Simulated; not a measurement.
**Zn_C (0) in a 128-atom cell of C (Fd-3m)**

One charge state (0) of a substitutional impurity in C (Fd-3m), run in a cell of 128 host atoms with 1 C taken out and 1 Zn put in.

Program: an electronic-structure code. Level of theory: plane-wave PAW DFT, PBEsol; relaxation and single points of a defect supercell. Results are calculated unless marked as measured.

## Step 1: Starting point

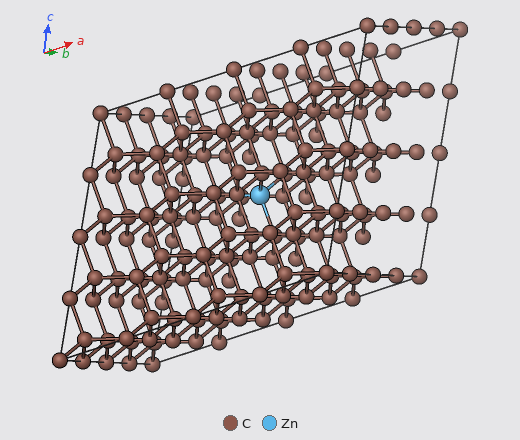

The cell as given, slightly off an axis (carbon brown, zinc blue). Bonds to atoms that aren't drawn are left out. Some periodic images of atoms are drawn too.

The cell holds 128 atoms: 127 C and 1 Zn. Cell: a = 10.052 Å, b = 10.052 Å, c = 10.052 Å, α = 60.0°, β = 60.0°, γ = 60.0°. It derives from C (space group Fd-3m). Nearest the centre at fractional (0.500, 0.500, 0.500): Zn85 at 0.00 Å, C86 at 1.54 Å, C54 at 1.54 Å, C78 at 1.54 Å, C84 at 1.54 Å, C53 at 2.51 Å, C55 at 2.51 Å, C83 at 2.51 Å.

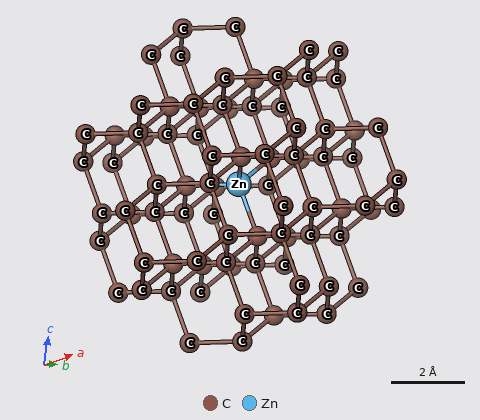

The atoms within 5 Å of the centre.

Screening for the image-charge correction: ε∞ = 5.87, ε0 = 5.87, from a response run on this crystal (DFPT, PBEsol) at that run's own cell.

The cell's shortest repeat is 10.1 Å.

## Step 2: Relaxation, PBEsol

Random displacements of about 0.05 Å break the site symmetry at the start, so that the relaxation can reach a distorted minimum if there is one. Forces are taken at one point at (¼, ¼, ¼).

q0.relax/input.yaml reads:

```yaml
crystal:
  lattice:
    - [0.0, 1.77688093, 1.77688093]
    - [1.77688093, 0.0, 1.77688093]
    - [1.77688093, 1.77688093, 0.0]
  atoms:
    - { symbol: C, position: [0.0, 0.0, 0.0] }
    - { symbol: C, position: [0.25, 0.25, 0.25] }
  supercell: [4, 4, 4]
  defects: [{ substitution: { at: 84, symbol: Zn } }]
basis:
  ecutwfc: 420
  xc_grid: 2
hamiltonian:
  xc: pbesol
  pseudopotentials: { kind: paw, paw: { folder: soft_1 }, xc_functional: pbe }
kpoints:
  mp_grid: { grid: [1, 1, 1], shift: [0.25, 0.25, 0.25] }
scf:
  occupations: { method: fixed }
  max_iter: 80
output:
  forces: true
  charged_corrections: { epsilon: 5.87, static_epsilon: 5.87 }
relax:
  f_tol: 0.02
  max_steps: 80
  random_displacement: { amplitude: 0.05, seed: 9097 }
checkpoint:
  write: "../q0.relax.run"
  compress: false
  write_wavefunctions: true
  write_every: 100000
```

The run is started by

```
> dft run input.yaml --threads 4 --pin off --max-ram 15073MiB --backend cpu --events-out ev --progress --plain --runs-dir out
```

Numbers of over 12 decimals in the logs are rounded to 6 here.

Log:

```text
[... repeated set-up lines and file paths are left out, and long positions are rounded to six places ...]
Engine: dft, aarch64-unknown-linux-gnu
Pseudopotentials: kind: paw
Pseudopotential: C, paw, valence charge 4, recommended cutoff 420 eV (normal), soft_1/C.paw
Pseudopotential: Zn, paw, valence charge 12, recommended cutoff 420 eV (normal), soft_1/Zn.paw
Functional definition: PBEsol
  exchange = pbesol_x
  correlation = pbesol_c
Crystal: 128 atoms, lattice volume = 718.100 Å³
Basis set: ecut = 420 eV, 14163 PW (Γ), exchange–correlation on 144×144×144 points (8 copies of the dense FFT grid, shifted against one another)
Bands: 388, of which v1, the nominal top of the filled ones, is band 260 counted from 1 (259 counted from 0)
Symmetry: 1 space group operations
k-points: 1
Non-local potential: C, projectors of the file, l = 0: 2, l = 1: 2, l = 2: 1
Non-local potential: Zn, projectors of the file, l = 0: 2, l = 1: 2, l = 2: 3, l = 3: 1
PAW form: soft (Blöchl's): semilocal exchange-correlation on the pseudo side does not see the compensation charge
PAW frozen core: C, regenerated for the run's functional, and the local potential with it (the file was generated under x = pbe(κ = 0.804, μ = 0.219515), c = pbe(β = 0.066725))
PAW frozen core: Zn, regenerated for the run's functional, and the local potential with it (the file was generated under x = pbe(κ = 0.804, μ = 0.219515), c = pbe(β = 0.066725))
PAW one-centre angular grid: C, 110 points (default); XC on 64 Gauss nodes
PAW one-centre angular grid: Zn, 590 points (default); XC on 64 Gauss nodes
Initial density: superposition of atomic densities (chi_scale 0.1, normalization cell, long waves kept (reshape's long-wave potential 0.38 eV rms))
Initial wavefunctions: pseudopotential atomic-orbital guess
Functional: x = pbesol(κ = 0.804, μ = 0.123457), c = pbesol(β = 0.046)
SCF iter   1: F=—  HF=-34621.868131 eV  |F-HF|=—  |Δ(HF+E_count)|=         —  Δρ=1.44e-1  dr2=1.30e2  ethr=3.10e-3  ⟨swp⟩=6.0  Hψ=1527  notcnv=0  defer=124
preconditioner: auto → Resta (q_TF=auto, 2.585 Å⁻¹)  ε∞=4.4  [insulator: Δε(μ)=0.188 eV  Ē_g=17.259 eV  n_scr=180 (ndim 8)  ℏωp=31.6 eV  f_vac=0.000  ε∞_Penn≈4.4]
SCF iter   2: F=—  HF=-34590.662000 eV  |F-HF|=—  |Δ(HF+E_count)|=    3.12e1  Δρ=7.97e-2  dr2=3.26e1  ethr=3.10e-3  ⟨swp⟩=6.0  Hψ=715  notcnv=0  defer=124
SCF iter   3: F=—  HF=-34583.771252 eV  |F-HF|=—  |Δ(HF+E_count)|=    6.89e0  Δρ=5.29e-2  dr2=1.87e1  ethr=3.10e-3  ⟨swp⟩=5.0  Hψ=905  notcnv=0  defer=124
SCF iter   4: F=—  HF=-34578.528927 eV  |F-HF|=—  |Δ(HF+E_count)|=    5.24e0  Δρ=1.53e-2  dr2=1.70e0  ethr=3.10e-3  ⟨swp⟩=5.0  Hψ=763  notcnv=0  defer=120
SCF iter   5: F=—  HF=-34578.936505 eV  |F-HF|=—  |Δ(HF+E_count)|=   4.08e-1  Δρ=1.49e-2  dr2=2.17e0  ethr=3.27e-4  ⟨swp⟩=4.0  Hψ=630  notcnv=0  defer=126
SCF iter   6: F=—  HF=-34578.680246 eV  |F-HF|=—  |Δ(HF+E_count)|=   2.56e-1  Δρ=1.05e-2  dr2=1.02e0  ethr=3.27e-4  ⟨swp⟩=3.0  Hψ=314  notcnv=0  defer=126
SCF iter   7: F=—  HF=-34578.511706 eV  |F-HF|=—  |Δ(HF+E_count)|=   1.69e-1  Δρ=8.06e-3  dr2=5.96e-1  ethr=1.97e-4  ⟨swp⟩=4.0  Hψ=528  notcnv=0  defer=126
SCF iter   8: F=—  HF=-34578.511412 eV  |F-HF|=—  |Δ(HF+E_count)|=   2.95e-4  Δρ=4.91e-3  dr2=2.30e-1  ethr=1.15e-4  ⟨swp⟩=2.0  Hψ=401  notcnv=0  defer=121
SCF iter   9: F=—  HF=-34578.504596 eV  |F-HF|=—  |Δ(HF+E_count)|=   6.82e-3  Δρ=3.98e-3  dr2=1.53e-1  ethr=4.42e-5  ⟨swp⟩=3.0  Hψ=399  notcnv=0  defer=124
SCF iter  10: F=—  HF=-34578.501704 eV  |F-HF|=—  |Δ(HF+E_count)|=   2.89e-3  Δρ=4.35e-3  dr2=1.75e-1  ethr=2.94e-5  ⟨swp⟩=3.0  Hψ=440  notcnv=0  defer=125
SCF iter  11: F=—  HF=-34578.498820 eV  |F-HF|=—  |Δ(HF+E_count)|=   2.88e-3  Δρ=8.08e-4  dr2=6.32e-3  ethr=2.94e-5  ⟨swp⟩=1.0  Hψ=268  notcnv=0  defer=125
SCF iter  12: F=—  HF=-34578.498247 eV  |F-HF|=—  |Δ(HF+E_count)|=   5.73e-4  Δρ=1.77e-3  dr2=2.98e-2  ethr=1.21e-6  ⟨swp⟩=3.0  Hψ=579  notcnv=0  defer=124
SCF iter  13: F=—  HF=-34578.497816 eV  |F-HF|=—  |Δ(HF+E_count)|=   4.31e-4  Δρ=6.18e-4  dr2=3.73e-3  ethr=1.21e-6  ⟨swp⟩=1.0  Hψ=268  notcnv=0  defer=124
SCF iter  14: F=—  HF=-34578.497862 eV  |F-HF|=—  |Δ(HF+E_count)|=   4.63e-5  Δρ=9.39e-4  dr2=8.37e-3  ethr=7.17e-7  ⟨swp⟩=2.0  Hψ=270  notcnv=0  defer=124
SCF iter  15: F=—  HF=-34578.497741 eV  |F-HF|=—  |Δ(HF+E_count)|=   1.21e-4  Δρ=2.16e-4  dr2=4.44e-4  ethr=7.17e-7  ⟨swp⟩=1.0  Hψ=268  notcnv=0  defer=124
SCF iter  16: F=—  HF=-34578.497739 eV  |F-HF|=—  |Δ(HF+E_count)|=   2.48e-6  Δρ=6.24e-5  dr2=3.36e-5  ethr=8.54e-8  ⟨swp⟩=2.0  Hψ=270  notcnv=0  defer=124
SCF iter  17: F=—  HF=-34578.497740 eV  |F-HF|=—  |Δ(HF+E_count)|=   1.44e-6  Δρ=6.44e-5  dr2=4.08e-5  ethr=6.46e-9  ⟨swp⟩=3.0  Hψ=438  notcnv=0  defer=124
SCF iter  18: F=-34578.497738 eV  HF=-34578.497739 eV  |F-HF|=1.17e-6  |Δ(HF+E_count)|=   1.30e-6  Δρ=1.42e-5  dr2=1.29e-6  ethr=1.92e-9  ⟨swp⟩=4.0  Hψ=1156  notcnv=0
SCF 1 converged in 18 iterations: F = -34578.497738 eV  dr2 = 1.29e-6
  greatest PAW one-centre occupation: 0.985 electrons in one spin orbital (limit 2), on the Zn atom at site 84 (counted from 0), in its partial waves of l = 2
relax step   1: F+E_penalty+E_count = -34578.49773765 eV  Δ(F+E_penalty+E_count) = +0.000e0 eV  max|allowed force component| = 1.446e1 eV/Å  Δτ_max = 0.0000 Å  (18 SCF iters, dr2 threshold 1.00e-5 eV, accepted)
[... the SCF cycles and remarks between the steps are left out from here to the last step ...]
relax step   2: F+E_penalty+E_count = -34590.22080940 eV  Δ(F+E_penalty+E_count) = -1.172e1 eV  max|allowed force component| = 6.229e0 eV/Å  Δτ_max = 0.1517 Å  (17 SCF iters, dr2 threshold 1.00e-4 eV, accepted)
relax step   3: F+E_penalty+E_count = -34593.64286179 eV  Δ(F+E_penalty+E_count) = -3.422e0 eV  max|allowed force component| = 1.192e0 eV/Å  Δτ_max = 0.1493 Å  (21 SCF iters, dr2 threshold 1.00e-4 eV, accepted)
relax step   4: F+E_penalty+E_count = -34593.85317405 eV  Δ(F+E_penalty+E_count) = -2.103e-1 eV  max|allowed force component| = 8.339e-1 eV/Å  Δτ_max = 0.1083 Å  (8 SCF iters, dr2 threshold 8.89e-5 eV, accepted)
relax step   5: F+E_penalty+E_count = -34592.23978935 eV  Δ(F+E_penalty+E_count) = +1.613e0 eV  max|allowed force component| = 3.899e0 eV/Å  Δτ_max = 0.2000 Å  (7 SCF iters, dr2 threshold 4.35e-5 eV, rejected (line search))
relax step   6: F+E_penalty+E_count = -34593.89951244 eV  Δ(F+E_penalty+E_count) = -4.634e-2 eV  max|allowed force component| = 1.387e-1 eV/Å  Δτ_max = 0.0317 Å  (12 SCF iters, accepted)
relax step   7: F+E_penalty+E_count = -34593.90162409 eV  Δ(F+E_penalty+E_count) = -2.112e-3 eV  max|allowed force component| = 9.603e-2 eV/Å  Δτ_max = 0.0097 Å  (7 SCF iters, dr2 threshold 1.20e-6 eV, accepted)
relax step   8: F+E_penalty+E_count = -34593.90264154 eV  Δ(F+E_penalty+E_count) = -1.017e-3 eV  max|allowed force component| = 3.463e-2 eV/Å  Δτ_max = 0.0047 Å  (6 SCF iters, dr2 threshold 5.76e-7 eV, accepted)
SCF iter   1: F=—  HF=-34593.903575 eV  |F-HF|=—  |Δ(HF+E_count)|=         —  Δρ=3.81e-4  dr2=1.82e-3  ethr=2.53e-7  ⟨swp⟩=5.0  Hψ=736  notcnv=0  defer=125
SCF iter   2: F=—  HF=-34593.904005 eV  |F-HF|=—  |Δ(HF+E_count)|=   4.29e-4  Δρ=8.44e-4  dr2=9.70e-3  ethr=2.53e-7  ⟨swp⟩=3.0  Hψ=541  notcnv=0  defer=121  recentre
SCF iter   3: F=—  HF=-34593.903457 eV  |F-HF|=—  |Δ(HF+E_count)|=   5.47e-4  Δρ=6.04e-5  dr2=1.56e-5  ethr=2.53e-7  ⟨swp⟩=3.0  Hψ=411  notcnv=0  defer=121
SCF iter   4: F=—  HF=-34593.902752 eV  |F-HF|=—  |Δ(HF+E_count)|=   7.05e-4  Δρ=3.10e-5  dr2=1.03e-5  ethr=3.00e-9  ⟨swp⟩=3.0  Hψ=488  notcnv=0  defer=121
SCF iter   5: F=—  HF=-34593.902751 eV  |F-HF|=—  |Δ(HF+E_count)|=   1.06e-6  Δρ=8.17e-6  dr2=6.35e-7  ethr=1.99e-9  ⟨swp⟩=2.0  Hψ=315  notcnv=0  defer=121
SCF iter   6: F=-34593.902751 eV  HF=-34593.902751 eV  |F-HF|=2.51e-8  |Δ(HF+E_count)|=   6.99e-8  Δρ=2.73e-6  dr2=4.70e-8  ethr=1.92e-11  ⟨swp⟩=5.0  Hψ=1094  notcnv=0
SCF 9 converged in 6 iterations: F = -34593.902751 eV  dr2 = 4.70e-8
relax step   9: F+E_penalty+E_count = -34593.90275116 eV  Δ(F+E_penalty+E_count) = -1.096e-4 eV  max|allowed force component| = 1.836e-2 eV/Å  Δτ_max = 0.0013 Å  (6 SCF iters, accepted)
NSCF: frozen V_eff on 1 k-points
the band table was solved once a step of the walk had ended and its energy, with any forces and stress, was formed, with the checks that follow a solve (1804 applications of the Hamiltonian). They found nothing against the state; [...]
SCF converged after 6 iterations
Free energy (F): -34593.902751 eV
Harris-Foulkes:  -34593.902751 eV  (|F-HF|=2.51e-8)
Internal energy: -34593.902751 eV  (E = F + TS)
E sigma→0 (E₀):  -34593.902751 eV
Fermi energy:    14.563175 eV
--- Per-component energies (eV) ---
  E_band       = 2414.853714
  E_kinetic    = 11634.606692
  E_local      = -8837.915732  (includes V_loc(G=0)·N_el)
  E_nonlocal   = 3738.540704
  E_hartree    = 2414.003474
  E_xc         = -6117.825744
  E_vxc        = -7535.150445  (∫ρ·V_xc dr)
  E_paw        = -14063.859964  (= ΣΔE_a)
  E_vpaw       = -1413.235812  (= ΣTr[D̂ρ^β])
  E_aug_tail   = 0.002335  (compensation charges beyond the density's cutoff)
  E_ewald      = -23364.931634
  E_core_change = 3.477118  (= ΣΔE_core)
  E_smearing   = -0.000000  (= −TS)
  E_closure    = -0.000000  (closes the sum)
  Σ components = -34593.902751   (vs F -34593.902751, Δ=0.00e0)
--- Forces (eV/Å), atoms counted from 1 ---
  atom   1  C      0.00004875     0.00023613     0.00013516
  atom   2  C      0.00047265    -0.00013485    -0.00027186
  [... 50 atoms left out ...]
  atom  53  C      0.00444067    -0.00099084    -0.00208129
  atom  54  C     -0.00590096    -0.00305179     0.00254863
  atom  55  C      0.00182754    -0.00227486    -0.00076881
  [... 5 atoms left out ...]
  atom  61  C      0.00358429    -0.00189307    -0.00289328
  [... 16 atoms left out ...]
  atom  78  C     -0.01501544     0.00418458     0.00164650
  atom  79  C      0.00418178    -0.00060320    -0.00122513
  [... 4 atoms left out ...]
  atom  84  C     -0.00654494     0.00442851     0.00743630
  atom  85  Zn     0.01835556    -0.00556030    -0.01287186
  atom  86  C     -0.00479780     0.00456563     0.01437907
  atom  87  C      0.00184388    -0.00126032    -0.00339173
  [... 41 atoms left out ...]
  max |Σ_I F_I| component: 8.23e-5 eV/Å
--- Band table (eV) ---
  k-point 0: bands = ["-7.9440", "-7.0807", "-6.5504", "-6.5298", [... 380 left out ...] "24.5813", "24.5920", "24.6173", "24.6238"]
--- Relaxed structure (9 steps of the walk, 8 accepted, 0 SCFs on fresh bases) ---
  F+E_penalty+E_count = -34593.90275116 eV   max|allowed force component| = 1.836e-2 eV/Å
  atoms:
    - { symbol: C, position: [-0.000470, 0.000311, -0.000184] }
    - { symbol: C, position: [0.062257, 0.062481, 0.062540] }
    [... 50 atoms left out ...]
    - { symbol: C, position: [0.246070, 0.499805, 0.502564] }
    - { symbol: C, position: [0.281622, 0.568820, 0.578630] }
    - { symbol: C, position: [0.241116, 0.501654, 0.755936] }
    [... 5 atoms left out ...]
    - { symbol: C, position: [0.247478, 0.750993, 0.502218] }
    [... 16 atoms left out ...]
    - { symbol: C, position: [0.568822, 0.281924, 0.569234] }
    - { symbol: C, position: [0.498180, 0.249050, 0.750154] }
    [... 4 atoms left out ...]
    - { symbol: C, position: [0.578290, 0.568891, 0.281807] }
    - { symbol: Zn, position: [0.499493, 0.502121, 0.499529] }
    - { symbol: C, position: [0.569756, 0.578170, 0.570159] }
    - { symbol: C, position: [0.499388, 0.503507, 0.751187] }
    [... 41 atoms left out ...]
```

Run time: 2.8 min. Hardware: 4 threads of Arm Neoverse V1, shared host; peak memory 1.9 GiB.

Step by step:

| step | energy less that of the first step (eV) | largest force component (eV/Å) |
| --- | --- | --- |
| 1 | 0.0000 | 14.4583 |
| 2 | -11.7231 | 6.2294 |
| 3 | -15.1451 | 1.1923 |
| 4 | -15.3554 | 0.8339 |
| 5 | -13.7421 | 3.8986 |
| 6 | -15.4018 | 0.1387 |
| 7 | -15.4039 | 0.0960 |
| 8 | -15.4049 | 0.0346 |
| 9 | -15.4050 | 0.0184 |

Relaxation step 5 was tried and not accepted.

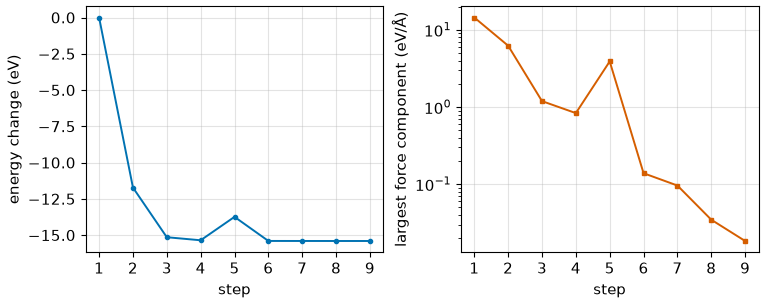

Energy and largest force along the relaxation.

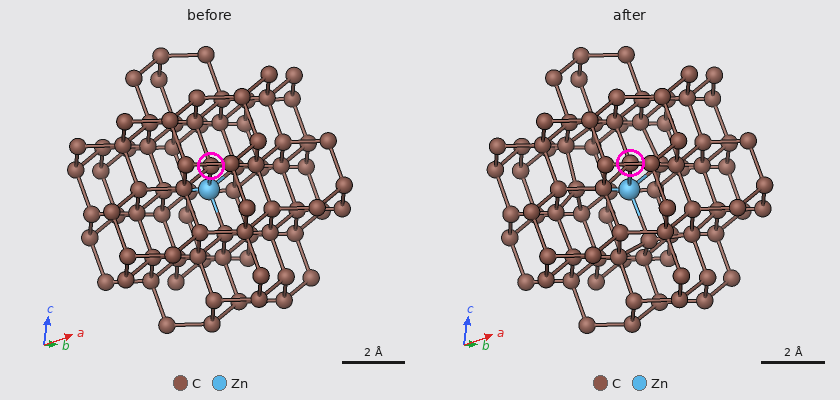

Before and after: the atoms that start within 5 Å of the centre. C78, which moves most, is ringed if it is among them.

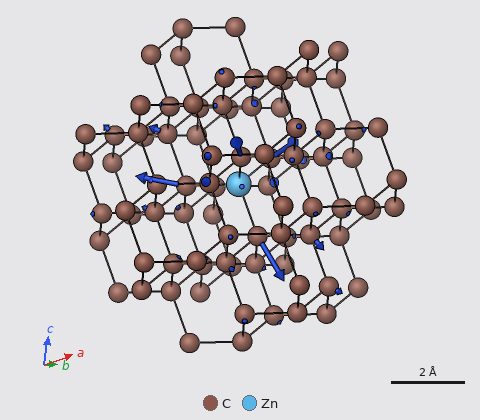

Displacements in the relaxation from the typed sites near the centre, exaggerated, the mean shift taken out; the longest in the cell stands for 0.26 Å.

The atoms that moved most (Å, from the sites as typed, ahead of the random displacement, the mean shift of all atoms taken out):

| atom | dx | dy | dz | length |
| --- | --- | --- | --- | --- |
| C78 | -0.171 | 0.097 | -0.172 | 0.261 |
| C86 | 0.164 | 0.110 | 0.163 | 0.257 |
| C84 | -0.174 | -0.102 | 0.158 | 0.256 |
| C54 | 0.158 | -0.101 | -0.174 | 0.256 |
| C115 | -0.051 | -0.017 | 0.053 | 0.075 |
| C55 | 0.052 | -0.017 | -0.051 | 0.075 |
| C93 | 0.049 | 0.021 | 0.049 | 0.073 |
| C77 | -0.047 | 0.006 | -0.047 | 0.067 |

The largest force component ends at 0.0184 eV/Å, within the tolerance of 0.02 eV/Å. The energy fell by 15.41 eV, counted from the randomly displaced start.

Neighbours of Zn85 at the end:

```
atom  distance (Å)
 C86         1.781
 C84         1.788
 C54         1.789
 C78         1.808
 C91         2.517
 C61         2.517
C109         2.530
 C79         2.532
C117         2.534
 C87         2.536
 C83         2.543
 C53         2.544
 C93         2.567
C115         2.585
 C55         2.587
```

(Continued in part 2 of 2.)

[Logs are printed without paths, hosts, clocks, repeated set-up lines and the standing remarks that a program may print on its own settings, such as how far it seeks lower states.]

[Hosts, paths, dates, database ids (printed as entryN), source tags and the programs' standing remarks are cut or masked in the printed files.]

[A defect's name tells the site on which it was built; relaxed atoms can leave that site.]

[For some hosts the program warned that the k-mesh of the response run may be too coarse for force constants and the static dielectric constant; such warnings are not shown here.]
